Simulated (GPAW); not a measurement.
MgTi2O4 (Imm2), Ti K edge of atom 1, with 2 O at 1.96 Å, 1 O at 2.04 Å, 2 O at 2.11 Å and 1 O at 2.21 Å (distorted octahedral, site symmetry mm2). Method: GPAW, LDA, excited-electron core hole (neutral cell), 14-atom cell with 5.4 Å between holes, 4×4×4 k points, dipole transitions, Gaussian full width 0.94 eV up to 4 eV, rising linearly to 3.5 eV at 25 eV.

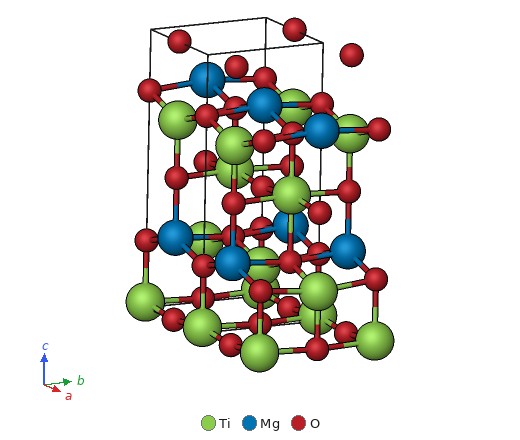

The structure (titanium green, magnesium blue, oxygen red). Bonds to atoms that aren't drawn are left out. 2×1×1 conventional cells are drawn. Some periodic images of atoms are drawn too.

```xyz
7
Lattice="-1.9495 2.1084 4.6094 1.9495 -2.1084 4.6094 1.9495 2.1084 -4.6094" Properties=species:S:1:pos:R:3 pbc="T T T"
Ti    0.0000    0.0000    9.0322
Ti    1.9495    0.0000    2.5863
Mg    0.0000    2.1084    1.8727
O     0.0000    0.0000    6.9967
O     1.9495    0.0000    4.4998
O     0.0000    0.0000    2.0273
O     0.0000    2.1084    4.5926
```

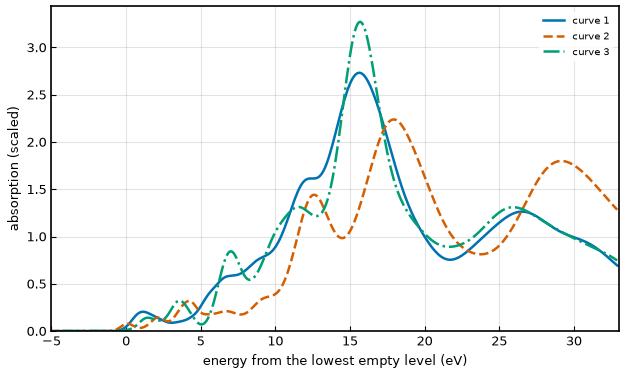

Energy from the lowest empty level; a common scale on which the isotropic spectrum has a mean of 1 over the first 20 eV.

**Question.** The curves are for the electric vector along different Cartesian axes of the cell as given, averaged over the symmetry-equivalent atoms. Which is which?

Curve 1: along z, main maxima 1.1 eV (0.20), 15.6 eV (2.73) and 26.5 eV (1.26). Curve 2: along x, main maxima 4.2 eV (0.32), 12.6 eV (1.44), 17.9 eV (2.24) and 29.2 eV (1.80). Curve 3: along y, main maxima 3.6 eV (0.32), 7.0 eV (0.84), 11.6 eV (1.31), 15.7 eV (3.27) and 25.9 eV (1.31). A K edge sees empty p states. The first eV above the zero hold little dipole weight, as the lowest empty bands are of d character; the main edge, of 4p character, rises through 0.6 near 9 eV above the zero. Each direction probes the empty orbitals that point along it. The unit cell's mesh shows no gap over 0.35 eV. That is right for a metallic compound; for a small-gap or correlated insulator it would be the fault of the functional or of the assumed magnetic order, and the hole would be screened too well. Quadrupole 1s→3d transitions, which feed the pre-edge, are not in the dipole spectrum.

Wall times of the underlying runs (GPAW, LDA, MgTi2O4, cutoff 500 eV), all on 4 MPI ranks of Intel Xeon Platinum 8559C (Emerald Rapids), shared host:

| run | atoms | k-mesh | spectrum's k-mesh | empty bands | core hole | wall time |
| --- | --- | --- | --- | --- | --- | --- |
| SCF | 7 | 9×9×9 | – | – | – | 60 s |
| core-level spectrum | 14 | 4×4×4 | 4×4×4 | 113 | XCH | 88 s |

[Banner, clock and machine lines of the logs are left out without a mark of their own.]

[Logs are printed without paths, hosts, clocks, repeated set-up lines and the standing remarks that a program may print on its own settings, such as how far it seeks lower states.]

[Hosts, paths, dates, database ids (printed as entryN), source tags and the programs' standing remarks are cut or masked in the printed files.]

[Lists of maxima count a maximum above −3 eV only where it reaches 4 % of the highest in the window and stands out from its surroundings by 2 % of it (1.5 % where it reaches 55 %); shoulders and weaker maxima are passed over, and of the rest the first, up to two pre-edge ones and the few strongest are named.]
